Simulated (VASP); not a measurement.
TiO2: dielectric calculation

TiO2 (I4₁/amd, 6 atoms in the cell), computed with Kohn-Sham DFT of a periodic cell, LDA, VASP PAW LDA potentials, recommended, no spin polarisation (VASP 6.6.1).

The structure derives from an entry of the Crystallography Open Database. It belongs to a series of runs on one base structure; here: grid = ENCUT=250 k=5x5x5 EDIFF=1e-08 PREC=Accurate LREAL=False SIGMA=0.01.

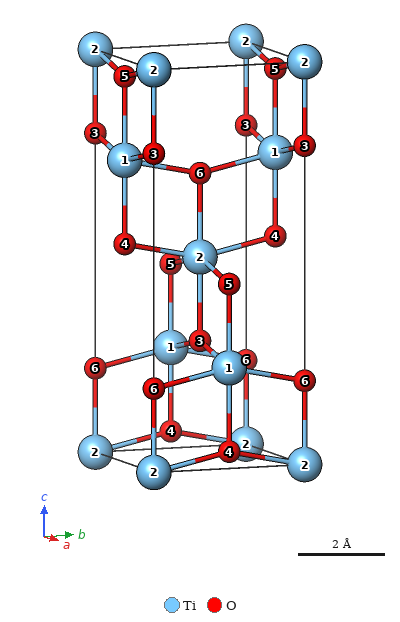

**Figure 1.** The structure as given in the input (ball-and-stick view of the cell 2 times as large as that of the calculation, set on its symmetry axes, seen slightly off an axis; atoms are numbered from 1 in the order of the input). Near neighbours in the crystal (not all of them lie inside the picture): Ti has 6 O at 1.93 to 1.98 Å; O has 3 Ti at 1.93 to 1.98 Å.

INCAR:
```
PREC     = Accurate       # precision mode
ENCUT    = 250            # plane-wave cutoff, eV
EDIFF    = 1E-8           # SCF threshold, eV
ISMEAR   = 0              # smearing method
SIGMA    = 0.01           # smearing width, eV
LREAL    = False          # projectors in reciprocal space
LASPH    = True           # aspherical terms in the spheres
NELM     = 100            # most SCF steps
ALGO     = Normal         # electronic algorithm
ISIF     = 2              # what is computed and relaxed
LWAVE    = False          # write WAVECAR
LCHARG   = False          # write CHGCAR
LEPSILON = True           # dielectric tensor by DFPT
```

KPOINTS:
```
regular mesh
0
Gamma
  5 5 5
```

POSCAR:
```
TiO2
1.0
   -1.8921000000      1.8921000000      4.7573000000
    1.8921000000     -1.8921000000      4.7573000000
    1.8921000000      1.8921000000     -4.7573000000
Ti O
2 4
Direct
    0.7500000000      0.2500000000      0.5000000000
    0.0000000000      0.0000000000      0.0000000000
    0.7919000000      0.7919000000      0.0000000000
    0.5419000000      0.0419000000      0.5000000000
    0.9581000000      0.4581000000      0.5000000000
    0.2081000000      0.2081000000      0.0000000000
```

Launch command:
```bash
cat potpaw_LDA.64/Ti_sv/POTCAR potpaw_LDA.64/O/POTCAR > POTCAR
mpirun -np 1 vasp_std > vasp.out
```

OSZICAR:
```
N       E                     dE             d eps       ncg     rms          rms(c)
DAV:   1     0.462793597099E+03    0.46279E+03   -0.16809E+04  1008   0.124E+03
DAV:   2    -0.223674942862E+02   -0.48516E+03   -0.47031E+03  1296   0.437E+02
DAV:   3    -0.706328970479E+02   -0.48265E+02   -0.48079E+02  1452   0.146E+02
DAV:   4    -0.731564018444E+02   -0.25235E+01   -0.25219E+01  1424   0.293E+01
DAV:   5    -0.732347619773E+02   -0.78360E-01   -0.78352E-01  1292   0.412E+00    0.294E+01
DAV:   6    -0.607727304389E+02    0.12462E+02   -0.69457E+01  1292   0.838E+01    0.112E+01
DAV:   7    -0.604469971918E+02    0.32573E+00   -0.76846E+00  1384   0.193E+01    0.735E+00
DAV:   8    -0.603117592002E+02    0.13524E+00   -0.14690E+00  1284   0.109E+01    0.205E+00
DAV:   9    -0.602813878236E+02    0.30371E-01   -0.69631E-01  1356   0.768E+00    0.124E+00
DAV:  10    -0.602690164278E+02    0.12371E-01   -0.12608E-01  1352   0.243E+00    0.261E-01
[... 208 further cycles ...]
RMM:  12    -0.103561695535E+01    0.18844E-04   -0.66832E-05  2336   0.835E-03    0.120E-03
RMM:  13    -0.103560290427E+01    0.14051E-04    0.15191E-04  2396   0.436E-03    0.942E-04
RMM:  14    -0.103561695610E+01   -0.14052E-04    0.14455E-04  2169   0.302E-03    0.154E-04
RMM:  15    -0.103561352491E+01    0.34312E-05    0.16250E-04  2386   0.192E-03    0.207E-04
RMM:  16    -0.103562152173E+01   -0.79968E-05    0.10856E-04  2364   0.131E-03    0.117E-04
RMM:  17    -0.103562389471E+01   -0.23730E-05    0.86146E-05  2381   0.102E-03    0.604E-05
RMM:  18    -0.103562493871E+01   -0.10440E-05    0.73624E-05  2341   0.879E-04    0.360E-05
RMM:  19    -0.103562489372E+01    0.44992E-07    0.75392E-05  2070   0.789E-04    0.188E-05
RMM:  20    -0.103562498817E+01   -0.94452E-07    0.76726E-05  1915   0.753E-04    0.159E-05
RMM:  21    -0.103562466909E+01    0.31908E-06    0.77218E-05  1723   0.735E-04    0.482E-06
```

Parts of OUTCAR:
```
PREC = Accurate
   ENCUT = 250
   EDIFF = 1E-8
   ISMEAR = 0
   LREAL = False
   LASPH = True
   NELM = 100
   ISIF = 2
   LEPSILON = True

 Found     18 irreducible k-points:

 Following reciprocal coordinates:
            Coordinates               Weight
  0.000000  0.000000  0.000000      1.000000
  0.200000 -0.000000  0.000000      8.000000
  0.400000  0.000000  0.000000      8.000000
  0.200000  0.200000  0.000000      8.000000
  0.400000  0.200000  0.000000     16.000000
 -0.400000  0.200000 -0.000000     16.000000
   k-points           NKPTS =     18   k-points in BZ     NKDIM =     18   number of bands    NBANDS=     28
   number of dos      NEDOS =    301   number of ions     NIONS =      6
   total plane-waves  NPLWV =  21952
   dimension x,y,z NGX =    28 NGY =   28 NGZ =   28
   dimension x,y,z NGXF=    56 NGYF=   56 NGZF=   56
   ions per type =               2   4
   NGX,Y,Z   is equivalent  to a cutoff of   8.53,  8.53,  8.53 a.u.
   NGXF,Y,Z  is equivalent  to a cutoff of  17.06, 17.06, 17.06 a.u.
 SYSTEM =  unknown system
   PREC   = accura    normal or accurate (medium, high low for compatibility)
   ISTART =      0    job   : 0-new  1-cont  2-samecut
   ICHARG =      2    charge: 1-file 2-atom 10-const
   ISPIN  =      1    spin polarized calculation?
   LNONCOLLINEAR =      F non collinear calculations
   LSORBIT =      F    spin-orbit coupling
   LASPH  =      T    aspherical Exc in radial PAW
   ENCUT  =  250.0 eV  18.37 Ry    4.29 a.u.   7.04  7.04  7.04*2*pi/ulx,y,z
   NELM   =    100;   NELMIN=  2; NELMDL= -5     # of ELM steps
   EDIFF  = 0.1E-07   stopping-criterion for ELM
   LREAL  =      F    real-space projection
   EDIFFG = 0.1E-06   stopping-criterion for IOM
   NSW    =      0    number of steps for IOM
   IBRION =     -1    ionic relax: 0-MD 1-quasi-New 2-CG
   NFREE  =      0    steps in history (QN), initial steepest desc. (CG)
   ISIF   =      2    stress and relaxation
   ISYM   =      2    0-nonsym 1-usesym 2-fastsym
   POTIM  = 0.5000    time-step for ionic-motion
   TEBEG  =    0.0;   TEEND  =   0.0 temperature during run
   PSTRESS=    0.0 pullay stress
   NELECT =      48.0000    total number of electrons
   NUPDOWN=      -1.0000    fix difference up-down
   EMIN   =  10.00;   EMAX   =-10.00  energy-range for DOS
   EFERMI =   0.00;   METHOD = LEGACY
   ISMEAR =     0;   SIGMA  =   0.01  broadening in eV -4-tet -1-fermi 0-gaus
   EFERMI_NEDOS =   21; number of points for ismear=-14 and -15
   IALGO  =     38    algorithm
   IMIX   =      4    mixing-type and parameters
     AMIX     =   0.40;   BMIX     =  1.00
     AMIX_MAG =   1.60;   BMIX_MAG =  1.00
  volume/ion in A,a.u.               =      11.35        76.62
  Fermi-wavevector in a.u.,A,eV,Ry     =   1.456752  2.752862 28.873289  2.122127
  Thomas-Fermi vector in A             =   2.573634
   LORBIT       =      0    0 simple, 1 ext, 2 COOP (PROOUT), +10 PAW based schemes
   GGA     = CA    functional components
   LHFCALC =     F    Hartree Fock is set to
   AEXX    =    0.0000 exact exchange contribution
   IVDW    =     0    specifies the selected vdW correction
   LEPSILON=     T    determine dielectric tensor
   LRPA    =     F    only Hartree local field effects (RPA)
 non-spin polarized calculation
 Gauss-broadening in eV      SIGMA  =   0.01
  energy-cutoff  :      250.00
  volume of cell :       68.13
 maximum number of plane-waves:       620
   NGX = 13   NGY = 13   NGZ = 13

--------------------------------------- Ionic step        1  -------------------------------------------

 number of electron      48.0000010 magnetization

 E-fermi :   3.0799     XC(G=0): -11.3508     alpha+bet :-12.5391

 val. band max:        2.9891525548   @ k =  -0.4000   0.4000   0.0000
 cond. band min:       5.1041808698   @ k =   0.0000   0.0000   0.0000
 fundamental gap:      2.1150283150
 Fermi energy:         3.0799054031

 k-point     1 :       0.0000    0.0000    0.0000
  band No.  band energies     occupation
      1     -52.5662      2.00000
      2     -52.4980      2.00000
      3     -29.4682      2.00000
      4     -29.2185      2.00000
      5     -29.2185      2.00000
      6     -29.1421      2.00000
      7     -29.1421      2.00000
      8     -29.0490      2.00000
      9     -14.6701      2.00000
     10     -13.6868      2.00000
     11     -13.5082      2.00000
     12     -13.2082      2.00000
     13      -0.9520      2.00000
     14      -0.8749      2.00000
     15      -0.8749      2.00000
     16      -0.3708      2.00000
     17       0.9860      2.00000
     18       0.9860      2.00000
     19       1.0089      2.00000
     20       2.2900      2.00000
     21       2.2900      2.00000
     22       2.3312      2.00000
     23       2.5952      2.00000
     24       2.5952      2.00000
     25       5.1042      0.00000
     26       5.8654      0.00000
     27       7.0366      0.00000
     28       7.0387      0.00000

 k-point     2 :       0.2000   -0.0000    0.0000
  band No.  band energies     occupation
      1     -52.5600      2.00000
      2     -52.5028      2.00000
      3     -29.4581      2.00000
      4     -29.2666      2.00000
      5     -29.2220      2.00000
      6     -29.1606      2.00000
      7     -29.1362      2.00000
      8     -29.0535      2.00000
      9     -14.4764      2.00000
     10     -13.6056      2.00000
     11     -13.4663      2.00000
     12     -13.1568      2.00000
     13      -1.3772      2.00000
     14      -0.9504      2.00000
     15      -0.8380      2.00000
     16      -0.5160      2.00000
     17       0.6458      2.00000
     18       0.8968      2.00000
     19       1.1592      2.00000
     20       1.5223      2.00000
     21       1.9015      2.00000
     22       2.3054      2.00000
     23       2.3128      2.00000
     24       2.5472      2.00000
     25       5.8492      0.00000
     26       6.0635      0.00000
     27       6.4180      0.00000
     28       6.6729      0.00000

 k-point     3 :       0.4000    0.0000    0.0000
  band No.  band energies     occupation
      1     -52.5493      2.00000
      2     -52.5116      2.00000
      3     -29.4422      2.00000
      4     -29.3429      2.00000
      5     -29.2268      2.00000
      6     -29.1781      2.00000
      7     -29.1276      2.00000
      8     -29.0736      2.00000
      9     -14.1845      2.00000
     10     -13.4953      2.00000
     11     -13.2800      2.00000
     12     -13.1052      2.00000
     13      -1.7418      2.00000
     14      -0.9997      2.00000
     15      -0.7661      2.00000
     16      -0.7377      2.00000
     17      -0.4074      2.00000
     18       0.7914      2.00000
     19       0.9736      2.00000
     20       1.0363      2.00000
     21       1.1350      2.00000
     22       2.0754      2.00000
     23       2.1309      2.00000
     24       2.4404      2.00000
     25       6.1806      0.00000
     26       6.5184      0.00000
     27       6.6204      0.00000
     28       6.6702      0.00000

 k-point     4 :       0.2000    0.2000    0.0000
  band No.  band energies     occupation
      1     -52.5526      2.00000
      2     -52.5092      2.00000
      3     -29.4361      2.00000
      4     -29.2985      2.00000
      5     -29.2492      2.00000
      6     -29.1757      2.00000
      7     -29.1290      2.00000
      8     -29.0674      2.00000
      9     -14.2228      2.00000
     10     -13.4848      2.00000
     11     -13.4598      2.00000
     12     -13.1579      2.00000
     13      -1.4998      2.00000
     14      -1.2961      2.00000
     15      -0.8649      2.00000
     16      -0.5415      2.00000
     17       0.2311      2.00000
     18       0.7801      2.00000
     19       1.0090      2.00000
     20       1.2785      2.00000
     21       1.5010      2.00000
     22       1.9227      2.00000
     23       2.4383      2.00000
     24       2.7111      2.00000
     25       5.9582      0.00000
     26       6.2603      0.00000
     27       6.2938      0.00000
     28       6.6702      0.00000

 k-point     5 :       0.4000    0.2000    0.0000
  band No.  band energies     occupation
      1     -52.5424      2.00000
      2     -52.5163      2.00000
      3     -29.4293      2.00000
      4     -29.3624      2.00000
      5     -29.2563      2.00000
      6     -29.2060      2.00000
      7     -29.1166      2.00000
      8     -29.0775      2.00000
      9     -13.9074      2.00000
     10     -13.3700      2.00000
     11     -13.2619      2.00000
     12     -13.0905      2.00000
     13      -1.7470      2.00000
     14      -1.3868      2.00000
     15      -0.8610      2.00000
     16      -0.6353      2.00000
     17      -0.4871      2.00000
     18      -0.0348      2.00000
     19       0.5091      2.00000
     20       1.0007      2.00000
     21       1.3164      2.00000
     22       1.9835      2.00000
     23       2.3715      2.00000
     24       2.6251      2.00000
     25       6.1100      0.00000
     26       6.2603      0.00000
     27       6.6466      0.00000
     28       6.7302      0.00000

 k-point     6 :      -0.4000    0.2000   -0.0000
  band No.  band energies     occupation
      1     -52.5475      2.00000
      2     -52.5110      2.00000
      3     -29.4533      2.00000
      4     -29.3472      2.00000
      5     -29.2523      2.00000
      6     -29.2101      2.00000
      7     -29.1262      2.00000
      8     -29.0579      2.00000
      9     -13.9937      2.00000
     10     -13.3665      2.00000
     11     -13.1983      2.00000
     12     -13.0629      2.00000
     13      -1.6843      2.00000
     14      -1.3551      2.00000
     15      -1.1622      2.00000
     16      -0.6965      2.00000
     17      -0.2510      2.00000
     18       0.2297      2.00000
     19       0.4297      2.00000
     20       0.9170      2.00000
     21       1.1854      2.00000
     22       2.0437      2.00000
     23       2.3258      2.00000
     24       2.6191      2.00000
     25       6.0906      0.00000
     26       6.2529      0.00000
     27       6.6287      0.00000
     28       6.8160      0.00000

 [... further k-points ...]

  FORCE on cell =-STRESS in cart. coord.  units (eV):
  Direction    XX          YY          ZZ          XY          YZ          ZX
  --------------------------------------------------------------------------------------
  -------------------------------------------------------------------------------------
  Total      -42.2021483    -42.2021483    -42.9144437      0.0000000      0.0000000     -0.0000000
  in kB     -992.5135376   -992.5135376  -1009.2653599      0.0000000      0.0000000     -0.0000000
  external PRESSURE =    -998.0974784 kB  Pullay stress =       0.0000000 kB

 VOLUME and BASIS-vectors are now :
 -----------------------------------------------------------------------------
  energy-cutoff  :      250.00
  volume of cell :       68.13
      direct lattice vectors                 reciprocal lattice vectors
    -1.892100000  1.892100000  4.757300000     0.000000000  0.264256646  0.105101633
     1.892100000 -1.892100000  4.757300000     0.264256646  0.000000000  0.105101633
     1.892100000  1.892100000 -4.757300000     0.264256646  0.264256646  0.000000000

 POSITION                                       TOTAL-FORCE (eV/Angst)
 -----------------------------------------------------------------------------------
      0.00000      1.89210      2.37865         0.000000      0.000000      0.000000
      0.00000      0.00000      0.00000         0.000000      0.000000     -0.000000
      0.00000      0.00000      7.53461         0.000000     -0.000000      0.018377
      0.00000      1.89210      0.39866        -0.000000      0.000000      0.018377
      0.00000      1.89210      4.35864        -0.000000      0.000000     -0.018377
      0.00000      0.00000      1.97999         0.000000     -0.000000     -0.018377
 -----------------------------------------------------------------------------------
    total drift:                                0.000000      0.000000      0.000000

  FREE ENERGIE OF THE ION-ELECTRON SYSTEM (eV)
  ---------------------------------------------------
  free  energy   TOTEN  =       -60.2682220918 eV

  energy  without entropy=      -60.2682220918  energy(sigma->0) =      -60.26822209

 HEAD OF MICROSCOPIC STATIC DIELECTRIC TENSOR (INDEPENDENT PARTICLE, excluding Hartree and local field effects)
 ------------------------------------------------------
           7.125287     0.000000     0.000000
           0.000000     7.125287     0.000000
           0.000000    -0.000000     6.687393
 ------------------------------------------------------

 Free energy of the ion-electron system (eV)
  ---------------------------------------------------
  ---------------------------------------------------
  free energy    TOTEN  =        -1.15061273 eV

  energy without entropy =       -1.15061273

------------------------ aborting loop because EDIFF is reached ----------------------------------------

--------------------------------------- Ionic step        2  -------------------------------------------

------------------------ aborting loop because EDIFF is reached ----------------------------------------

--------------------------------------- Ionic step        3  -------------------------------------------

 Free energy of the ion-electron system (eV)
  ---------------------------------------------------
  ---------------------------------------------------
  free energy    TOTEN  =        -1.03562467 eV

  energy without entropy =       -1.03562467

------------------------ aborting loop because EDIFF is reached ----------------------------------------

 PIEZOELECTRIC TENSOR FIELD DIRECTION 3  (e Angst)
 -----------------------------------------------------------------------------
    -0.00029  0.00000  0.00000           ( -0.00001  0.00000  0.00000)
     0.00000 -0.00029  0.00000           (  0.00000 -0.00001  0.00000)
     0.00000  0.00000 -0.00171           (  0.00000  0.00000 -0.00001)

 PIEZOELECTRIC TENSOR FIELD DIRECTION 3  (C/m^2)
 -----------------------------------------------------------------------------
    -0.00007  0.00000  0.00000
     0.00000 -0.00007  0.00000
     0.00000  0.00000 -0.00040

 MACROSCOPIC STATIC DIELECTRIC TENSOR (including local field effects in DFT)
 ------------------------------------------------------
           6.909701     0.000000     0.000000
           0.000000     6.909701     0.000000
          -0.000000     0.000000     6.296448
 ------------------------------------------------------

 PIEZOELECTRIC TENSOR (including local field effects)  for field in x, y, z        (e  Angst)
          XX          YY          ZZ          XY          YZ          ZX
  --------------------------------------------------------------------------------
  x     0.00000     0.00000     0.00000     0.00000     0.00000     0.00000
  y    -0.00000     0.00000     0.00000     0.00000     0.00000     0.00000
  z     0.00000     0.00000     0.00000     0.00000     0.00000     0.00000

 PIEZOELECTRIC TENSOR (including local field effects)  for field in x, y, z        (C/m^2)
          XX          YY          ZZ          XY          YZ          ZX
  --------------------------------------------------------------------------------
  x     0.00000     0.00000     0.00000     0.00000     0.00000     0.00000
  y    -0.00000     0.00000     0.00000     0.00000     0.00000     0.00000
  z     0.00000     0.00000     0.00000     0.00000     0.00000     0.00000

 BORN EFFECTIVE CHARGES (including local field effects) (in |e|, cummulative output)
 ---------------------------------------------------------------------------------
 ion    1
    1     6.57804     0.00000     0.00000
    2     0.00000     6.57804     0.00000
    3     0.00000     0.00000     5.83624
 ion    2
    1     6.57804     0.00000     0.00000
    2     0.00000     6.57804     0.00000
    3     0.00000     0.00000     5.83624
 ion    3
    1    -5.51077     0.00000     0.00000
    2    -0.00000    -1.06727     0.00000
    3     0.00000     0.00000    -2.91812
 ion    4
    1    -1.06727     0.00000     0.00000
    2    -0.00000    -5.51077     0.00000
    3     0.00000     0.00000    -2.91812
 ion    5
    1    -5.51077    -0.00000    -0.00000
    2    -0.00000    -1.06727    -0.00000
    3     0.00000     0.00000    -2.91812
 ion    6
    1    -1.06727     0.00000     0.00000
    2    -0.00000    -5.51077     0.00000
    3     0.00000     0.00000    -2.91812
```

CONTCAR:
```
TiO2
   1.00000000000000
    -1.8920999999999999    1.8920999999999999    4.7572999999999999
     1.8920999999999999   -1.8920999999999999    4.7572999999999999
     1.8920999999999999    1.8920999999999999   -4.7572999999999999
  Ti              O
     2     4
Direct
     0.7500000000000000    0.2500000000000000    0.5000000000000000
     0.0000000000000000    0.0000000000000000    0.0000000000000000
     0.7918999999999983    0.7918999999999983    0.0000000000000000
     0.5418999999999983    0.0418999999999983    0.5000000000000000
     0.9581000000000017    0.4581000000000017    0.5000000000000000
     0.2081000000000017    0.2081000000000017    0.0000000000000000

  0.00000000E+00  0.00000000E+00  0.00000000E+00
  0.00000000E+00  0.00000000E+00  0.00000000E+00
  0.00000000E+00  0.00000000E+00  0.00000000E+00
  0.00000000E+00  0.00000000E+00  0.00000000E+00
  0.00000000E+00  0.00000000E+00  0.00000000E+00
  0.00000000E+00  0.00000000E+00  0.00000000E+00
```

Key numbers:

```csv
quantity,value
outcome,converged
space group (tolerance 0.01 Å),I4₁/amd (141)
electrons treated,48
Fermi energy of the self-consistent step,3.080 eV
gap on the k-point mesh,2.12 eV
"ε∞ (xx, yy, zz)","6.91, 6.91, 6.30"
hardware,"1 thread of Intel Xeon (Sapphire Rapids), 176 GiB of memory available, shared host"
wall time,4 min
peak memory,0.18 GiB
```

Remarks:

Settings chosen away from the usual ones: grid = ENCUT=250 k=5x5x5 EDIFF=1e-08 PREC=Accurate LREAL=False SIGMA=0.01. The settings depart from the standard set-up of this series, which can bear on the numbers.
